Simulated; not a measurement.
## Run report: PaO₃, geometry relaxation

The run: geometry relaxation of PaO₃ (I4/mmm, 4 atoms in the cell). Method and program: DFT LDA, scalar-relativistic, plane waves, PAW, no spin polarisation.

The structure derives from a Materials Project entry. It belongs to a series of runs on one base structure; here: volume × 1.040. Figures and captions count atoms from 1; the log counts them from 0 in places.

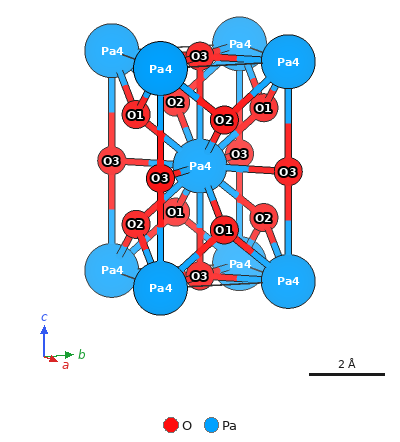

Fig. 1: The structure as given in the input (ball-and-stick view of the cell 2 times as large as that of the calculation, set on its symmetry axes, seen slightly off an axis; atoms are numbered from 1 in the order of the input).

### The input
```yaml
crystal:
  lattice:
    - [-1.8445273461, 1.8445273461, 2.9925043756]
    - [1.8445273461, -1.8445273461, 2.9925043756]
    - [1.8445273461, 1.8445273461, -2.9925043756]
  atoms:
    - { symbol: O, position: [0.75, 0.25, 0.5] }
    - { symbol: O, position: [0.25, 0.75, 0.5] }
    - { symbol: O, position: [0.5, 0.5, 0.0] }
    - { symbol: Pa, position: [0.0, 0.0, 0.0] }
basis:
  ecutwfc: 420
  ecutrho_ratio: 4
kpoints:
  mp_grid: { grid: [12, 12, 12] }
hamiltonian:
  xc: lda
scf:
  occupations: { method: gaussian, width: 0.05 }
output:
  forces: true
  stress: true
  eigenvalues: true
  write_density: true
  write_potential: true
  elf: true
  volumetric_format: npy
relax:
  f_tol: 0.01
  max_steps: 40
  cell: { stress_tol: 0.1, fix: [volume] }
```

Run on 4 threads of an x86-64 CPU, shared host.

Command:
```bash
dft run input.yaml --threads 4 --pin off --max-ram 4096MiB --backend cpu --events-out ev --progress --plain --runs-dir out
```

### The program's output
```
band count auto-derived: 25 (N_el = 31.0; filled up to band 16; 20 by the electrons, moments and atoms)
Engine: dft, x86_64-unknown-linux-gnu
Pseudopotentials: kind: paw
Pseudopotential: O, paw, valence charge 6, recommended cutoff 420 eV (normal), O.paw
Pseudopotential: Pa, paw, valence charge 13, recommended cutoff 420 eV (normal), Pa.paw
Functional definition: SPW92
  exchange = slater_x
  correlation = pw_c
Crystal: 4 atoms, lattice volume = 40.725 Å³
Basis set: ecut = 420 eV, 791 PW (Γ)
Bands: 25, of which v1, the nominal top of the filled ones, is band 16 counted from 1 (15 counted from 0)
Symmetry: 16 space group operations
Space group: I4/mmm (ITA 139), of the structure as read, at distance tolerance 3.4e-5 Å
k-points: 163 of 1728
Non-local potential: O, projectors of the file, l = 0: 2, l = 1: 2, l = 2: 1
Non-local potential: Pa, projectors of the file, l = 0: 3, l = 1: 2, l = 2: 2, l = 3: 3
PAW form: soft (Blöchl's): semilocal exchange-correlation on the pseudo side does not see the compensation charge
PAW frozen core: O, regenerated for the run's functional, and the local potential with it (the file was generated under x = pbe(κ = 0.804, μ = 0.2195149727645171), c = pbe(β = 0.06672455060314922))
PAW frozen core: Pa, regenerated for the run's functional, and the local potential with it (the file was generated under x = pbe(κ = 0.804, μ = 0.2195149727645171), c = pbe(β = 0.06672455060314922))
PAW one-centre angular grid: O, 110 points (default); XC on 64 Gauss nodes
PAW one-centre angular grid: Pa, 590 points (default); XC on 64 Gauss nodes
Initial density: superposition of atomic densities (neutral atoms: chi_scale 0, normalization atom), corrected by the library's trained network
Initial wavefunctions: pseudopotential atomic-orbital guess
Functional: x = slater, c = lda
SCF iter   1: F=—  HF=-14947.939011 eV  |F-HF|=—  |Δ(HF+E_count)|=         —  Δρ=5.28e-2  dr2=1.37e0  ethr=1.77e-3  ⟨swp⟩=5.9  Hψ=19699  notcnv=0  defer=1
preconditioner: auto → Kerker (q_TF=auto, 2.607 Å⁻¹)  [metal: Δε(μ)=0.003 eV  Ē_g=11.934 eV  σ=0.050 eV  W_gap=0.03  n_scr=14 (ndim 8)  ℏωp=31.3 eV  f_vac=0.000  D(μ)=4.04/eV (n_scr^D=60)]
SCF iter   2: F=—  HF=-14947.815567 eV  |F-HF|=—  |Δ(HF+E_count)|=   1.23e-1  Δρ=2.49e-2  dr2=3.66e-1  ethr=1.77e-3  ⟨swp⟩=1.8  Hψ=5759  notcnv=0  defer=195
SCF iter   3: F=—  HF=-14947.771011 eV  |F-HF|=—  |Δ(HF+E_count)|=   4.46e-2  Δρ=5.59e-3  dr2=2.11e-2  ethr=1.18e-3  ⟨swp⟩=2.0  Hψ=4946  notcnv=0  defer=277
SCF iter   4: F=—  HF=-14947.766654 eV  |F-HF|=—  |Δ(HF+E_count)|=   4.36e-3  Δρ=6.28e-4  dr2=9.58e-5  ethr=6.80e-5  ⟨swp⟩=2.0  Hψ=4927  notcnv=0  defer=319
SCF iter   5: F=—  HF=-14947.766672 eV  |F-HF|=—  |Δ(HF+E_count)|=   1.85e-5  Δρ=1.31e-4  dr2=5.55e-6  ethr=3.09e-7  ⟨swp⟩=2.4  Hψ=5683  notcnv=0  defer=322
SCF iter   6: F=—  HF=-14947.766671 eV  |F-HF|=—  |Δ(HF+E_count)|=   1.29e-6  Δρ=3.20e-5  dr2=2.11e-7  ethr=1.79e-8  ⟨swp⟩=2.2  Hψ=6067  notcnv=0  defer=322
SCF iter   7: F=-14947.766671 eV  HF=-14947.766671 eV  |F-HF|=1.05e-8  |Δ(HF+E_count)|=   3.90e-8  Δρ=7.23e-6  dr2=1.48e-8  ethr=3.23e-10  ⟨swp⟩=13.0  Hψ=27429  notcnv=0
SCF 1 converged in 7 iterations: F = -14947.766671 eV  dr2 = 1.48e-8
  greatest PAW one-centre occupation: 0.988 electrons in one spin orbital (limit 2), on the Pa atom at site 3 (counted from 0), in its partial waves of l = 0
relax step   1: F+E_penalty+E_count = -14947.76667075 eV  Δ(F+E_penalty+E_count) = +0.000e0 eV  max|allowed force component| = 1.735e-17 eV/Å  Δτ_max = 0.0000 Å  P = -10.874 GPa  Ω = 40.725 Å³  fix = [volume]  reactions: volume -10.874 GPa  (7 SCF iters, dr2 threshold 1.00e-7 eV, accepted)
Initial density: handed on by an earlier stage of this run
Initial wavefunctions: pseudopotential atomic-orbital guess (no wavefunctions were taken with the density)
iter 1 solved again at ethr=1.84e-8 eV; its pass at ethr=3.10e-3 eV (dr2=5.70e-6 eV) is discarded
SCF iter   1: F=—  HF=-14947.766670 eV  |F-HF|=—  |Δ(HF+E_count)|=         —  Δρ=6.79e-6  dr2=1.26e-8  ethr=1.84e-8  ⟨swp⟩=3.5  Hψ=30480  notcnv=0
preconditioner: auto → Kerker (q_TF=auto, 2.607 Å⁻¹)  [metal: Δε(μ)=0.004 eV  Ē_g=12.244 eV  σ=0.050 eV  W_gap=0.05  n_scr=14 (ndim 8)  ℏωp=31.3 eV  f_vac=0.000  D(μ)=3.55/eV (n_scr^D=50)]
SCF iter   2: F=—  HF=-14947.766671 eV  |F-HF|=—  |Δ(HF+E_count)|=   3.24e-7  Δρ=3.33e-6  dr2=4.24e-9  ethr=4.08e-11  ⟨swp⟩=2.3  Hψ=6553  notcnv=0
SCF iter   3: F=—  HF=-14947.766671 eV  |F-HF|=—  |Δ(HF+E_count)|=  6.86e-10  Δρ=9.40e-7  dr2=2.97e-10  ethr=1.37e-11  ⟨swp⟩=2.4  Hψ=5965  notcnv=0
iter 4 did not close the SCF: its close was put off for the readings that it lacked (scf_convergence_deferred on its scf_iter line)
SCF iter   4: F=-14947.766671 eV  HF=-14947.766671 eV  |F-HF|=2.00e-11  |Δ(HF+E_count)|=  5.82e-11  Δρ=2.95e-7  dr2=4.54e-11  ethr=1.00e-12  ⟨swp⟩=2.7  Hψ=6437  notcnv=0
iter 5 did not close the SCF: its close was put off for the readings that it lacked (scf_convergence_deferred on its scf_iter line)
SCF iter   5: F=-14947.766671 eV  HF=-14947.766671 eV  |F-HF|=3.64e-12  |Δ(HF+E_count)|=  1.27e-11  Δρ=5.85e-8  dr2=1.58e-12  ethr=1.00e-12  ⟨swp⟩=1.0  Hψ=4075  notcnv=0
iter 6 did not close the SCF: its close was put off for the readings that it lacked (scf_convergence_deferred on its scf_iter line)
SCF iter   6: F=-14947.766671 eV  HF=-14947.766671 eV  |F-HF|=1.82e-12  |Δ(HF+E_count)|=  3.64e-12  Δρ=1.72e-8  dr2=1.09e-13  ethr=1.00e-12  ⟨swp⟩=1.0  Hψ=4075  notcnv=0
iter 7 did not close the SCF: its close was put off for the readings that it lacked (scf_convergence_deferred on its scf_iter line)
SCF iter   7: F=-14947.766671 eV  HF=-14947.766671 eV  |F-HF|=1.82e-12  |Δ(HF+E_count)|=    0.00e0  Δρ=3.13e-9  dr2=4.24e-15  ethr=1.00e-12  ⟨swp⟩=1.0  Hψ=4075  notcnv=0
SCF iter   8: F=-14947.766671 eV  HF=-14947.766671 eV  |F-HF|=0.00e0  |Δ(HF+E_count)|=    0.00e0  Δρ=1.52e-9  dr2=7.21e-16  ethr=1.00e-12  ⟨swp⟩=2.9  Hψ=12040  notcnv=0
SCF 2 converged in 8 iterations: F = -14947.766671 eV  dr2 = 7.21e-16
relax step   2: F+E_penalty+E_count = -14947.76667076 eV  Δ(F+E_penalty+E_count) = -7.880e-9 eV  max|allowed force component| = 1.648e-17 eV/Å  Δτ_max = 0.0000 Å  P = -10.874 GPa  Ω = 40.725 Å³  fix = [volume]  reactions: volume -10.874 GPa  stress off target by 1.39e-2 GPa on what of the cell is left free  SCF on the basis re-selected at this cell (its energy is not comparable with the rows above)  (8 SCF iters)
```

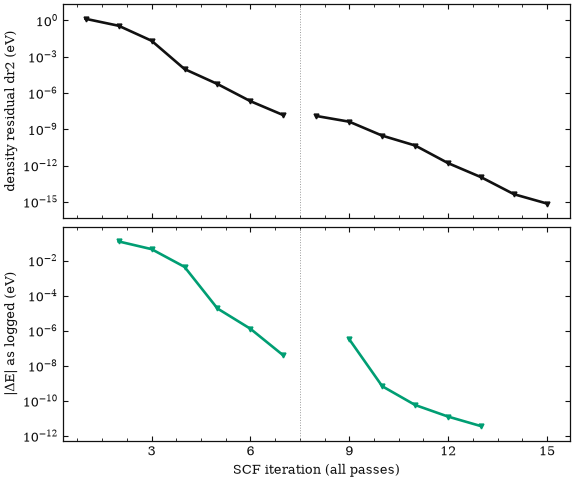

Fig. 2: Convergence of the self-consistent field: density residual dr2 and size of the energy change against the SCF iteration. The dotted lines part the SCF passes of the relaxation: geometry steps, rejected trials and re-solves on a re-selected basis. The passes take 7 and 8 iterations.

```
basis re-selected at this cell: Δ(F+E_penalty+E_count) = -7.880e-9 eV, ΔP = +0.000 GPa vs the last step (what re-selecting the basis moved, of the pressure what is left beyond the Pulay correction that the steps carried, after the strain that the cell walked since its last selection, with what the two solves' SCF thresholds leave and, on support functions, any second-order correction that the steps lacked; it is no measure of the basis error at this ecutwfc). This SCF's stress stands 1.39e-2 GPa from its target on what of the cell is left free (relax.cell.stress_tol is 1.00e-1 GPa) and its largest allowed force component is 1.65e-17 eV/Å (relax.f_tol is 1.00e-2 eV/Å): within both
SCF converged after 8 iterations
Free energy (F): -14947.766671 eV
Harris-Foulkes:  -14947.766671 eV  (|F-HF|=0.00e0)
Internal energy: -14947.762234 eV  (E = F + TS)
E sigma→0 (E₀):  -14947.764452 eV
Entropy (-TS):   -0.004437 eV (-1.109 meV/atom)
Fermi energy:    15.233131 eV
--- Per-component energies (eV) ---
  E_band       = 137.821903
  E_kinetic    = 771.206626
  E_local      = -879.890765  (includes V_loc(G=0)·N_el)
  E_nonlocal   = 335.509190
  E_hartree    = 291.058351
  E_xc         = -454.702321
  E_vxc        = -462.348137  (∫ρ·V_xc dr)
  E_paw        = -12528.117126  (= ΣΔE_a)
  E_vpaw       = -208.779133  (= ΣTr[D̂ρ^β])
  E_aug_tail   = 0.007421  (compensation charges beyond the density's cutoff)
  E_ewald      = -2483.396571
  E_core_change = 0.562961  (= ΣΔE_core)
  E_smearing   = -0.004437  (= −TS)
  E_closure    = 0.000000  (closes the sum)
  Σ components = -14947.766671   (vs F -14947.766671, Δ=0.00e0)
--- Forces (eV/Å), atoms counted from 1 ---
  atom   1  O      0.00000000     0.00000000    -0.00000000
  atom   2  O     -0.00000000     0.00000000     0.00000000
  atom   3  O     -0.00000000     0.00000000     0.00000000
  atom   4  Pa     0.00000000    -0.00000000    -0.00000000
  max |Σ_I F_I| component: 2.43e-17 eV/Å
--- Stress (GPa, compression-positive) ---
      -10.880557      -0.000000      -0.000000
       -0.000000     -10.880557       0.000000
       -0.000000       0.000000     -10.859697
  P = ⅓ Tr σ = -10.8736 GPa (-108.736 kbar)
--- Band table (eV; the first three rows and the last of 163) ---
  k-point 0: bands = ["-25.8432", "-3.6706", "-1.8576", "-1.6777", "-1.6777", "-1.2888", "0.3347", "9.7150", "9.7150", "9.8218", "10.8817", "11.5521", "11.5521", "15.6555", "15.6730", "15.6730", "17.5711", "17.7636", "17.7636", "18.1537", "18.5885", "18.7753", "18.7753", "18.9379", "20.4772"]
  k-point 1: bands = ["-25.8331", "-3.9896", "-1.8885", "-1.7531", "-1.3626", "-1.2443", "0.2746", "9.5197", "9.9109", "9.9363", "11.3104", "11.3928", "11.7490", "15.3085", "15.5578", "15.6363", "17.5773", "17.6310", "17.7311", "18.1629", "18.3562", "18.5279", "18.7617", "19.4280", "21.1607"]
  k-point 2: bands = ["-25.8052", "-4.5210", "-1.9736", "-1.9516", "-1.5548", "-0.4130", "0.0874", "9.3429", "10.1801", "10.5513", "11.1378", "12.1293", "12.2758", "14.4679", "15.2662", "15.5047", "17.3827", "17.6081", "17.6531", "18.0419", "18.1980", "18.3749", "18.7302", "20.0704", "22.5239"]
  k-point 162: bands = ["-25.7447", "-5.7626", "-2.1687", "-2.1687", "-1.7137", "-1.3595", "2.3544", "11.4124", "11.4381", "11.4381", "12.1191", "13.2953", "13.2953", "13.9211", "13.9211", "14.0388", "17.0384", "17.5618", "18.0405", "18.0405", "18.8656", "18.8656", "19.2599", "20.2597", "21.0429"]
--- Relaxed structure (1 steps of the walk, 1 accepted, 1 SCFs on fresh bases) ---
  F+E_penalty+E_count = -14947.76667076 eV   max|allowed force component| = 1.648e-17 eV/Å   (the final SCF, on the basis selected at the relaxed cell)
  cell:  # Å, volume = 40.7254 Å³
    - [-1.8445273461, 1.8445273461, 2.9925043756]
    - [1.8445273461, -1.8445273461, 2.9925043756]
    - [1.8445273461, 1.8445273461, -2.9925043756]
  atoms:
    - { symbol: O, position: [0.75, 0.25, 0.49999999999999994] }
    - { symbol: O, position: [0.25, 0.75, 0.49999999999999994] }
    - { symbol: O, position: [0.5000000000000001, 0.5000000000000001, 0.0] }
    - { symbol: Pa, position: [0.0, 0.0, 0.0] }
```

### Trajectory as extended XYZ (Å, eV, eV/Å), 2 frames, from step=1 to step=2
```
4
Lattice="-1.8445 1.8445 2.9925 1.8445 -1.8445 2.9925 1.8445 1.8445 -2.9925" Properties=species:S:1:pos:R:3:forces:R:3 step=1 energy=-14947.76667 pressure_GPa=-10.87
O     0.0000    1.8445    1.4963    0.0000   0.0000   0.0000
O     1.8445    0.0000    1.4963    0.0000   0.0000   0.0000
O     0.0000    0.0000    2.9925    0.0000   0.0000   0.0000
Pa    0.0000    0.0000    0.0000    0.0000   0.0000   0.0000
4
Lattice="-1.8445 1.8445 2.9925 1.8445 -1.8445 2.9925 1.8445 1.8445 -2.9925" Properties=species:S:1:pos:R:3:forces:R:3 step=2 energy=-14947.76667 pressure_GPa=-10.87
O     0.0000    1.8445    1.4963    0.0000   0.0000   0.0000
O     1.8445    0.0000    1.4963    0.0000   0.0000   0.0000
O     0.0000    0.0000    2.9925    0.0000   0.0000   0.0000
Pa    0.0000    0.0000    0.0000    0.0000   0.0000   0.0000
```

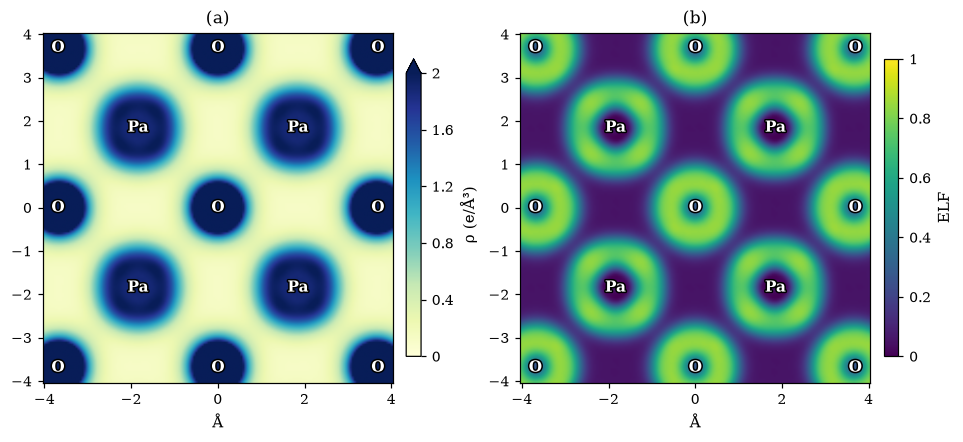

Fig. 3: (a) valence charge density (pseudo); (b) ELF on the (001) plane of the conventional cell. The plane passes through O and Pa nuclei. Pa–O (2.61 Å): ρ at the midpoint is about 0.35 e/Å³, with its minimum of 0.31 e/Å³ about 1.4 Å from Pa; the ELF is about 0.20 at the midpoint (no shared pair; the contact is polar). Away from the nuclei the density in this plane falls to 0.12 e/Å³ at its lowest. The strong features right at Pa lie inside the PAW spheres (semicore, d or f shells) and say nothing about bonding. In a PAW calculation such maps are meaningful between the atoms, not at the nuclei.

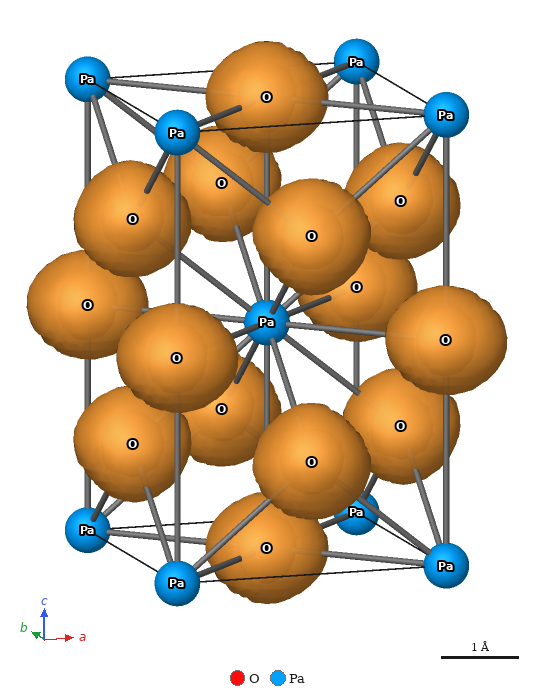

Fig. 4: Isosurface of the ELF at 0.75 (orange), seen at an oblique angle. Core shells and regions of very low density are left out. Sticks mark near contacts. The outline is the cell set on symmetry axes. Profiles from the grid: Pa–O (2.38 Å): the ELF peaks at about 0.85 in the valence shell of O, 0.6 Å from its nucleus, and drops to about 0.30 between the two atoms (no shared pair; the contact is polar). Pa–O (2.61 Å): the ELF is about 0.20 at the midpoint (a polar contact without a shared pair, in a metal).

### Results in brief

```tsv
quantity	value
outcome	converged
space group (tolerance 0.01 Å)	I4/mmm (139)
electrons treated	31
free energy	−14947.7667 eV
Fermi energy	15.233 eV
gap on the k-point mesh	none (metallic)
pressure	−10.87 GPa
final volume	40.73 Å³
largest force (length of the vector) at the end	under 0.001 eV/Å
final cell	a = 3.970 Å, b = 3.970 Å, c = 3.970 Å, α = 124.63°, β = 124.63°, γ = 82.16°
wall time	8.7 s (CPU time 30 s)
peak memory	0.5 GiB
```

### Remarks

Spin–orbit coupling is left out, which matters for Pa. The cell holds an odd number of electrons but the run has no spin polarisation, so it comes out as a metal. The cell is under a tension of 10.9 GPa at this level, so it is not at its equilibrium volume.
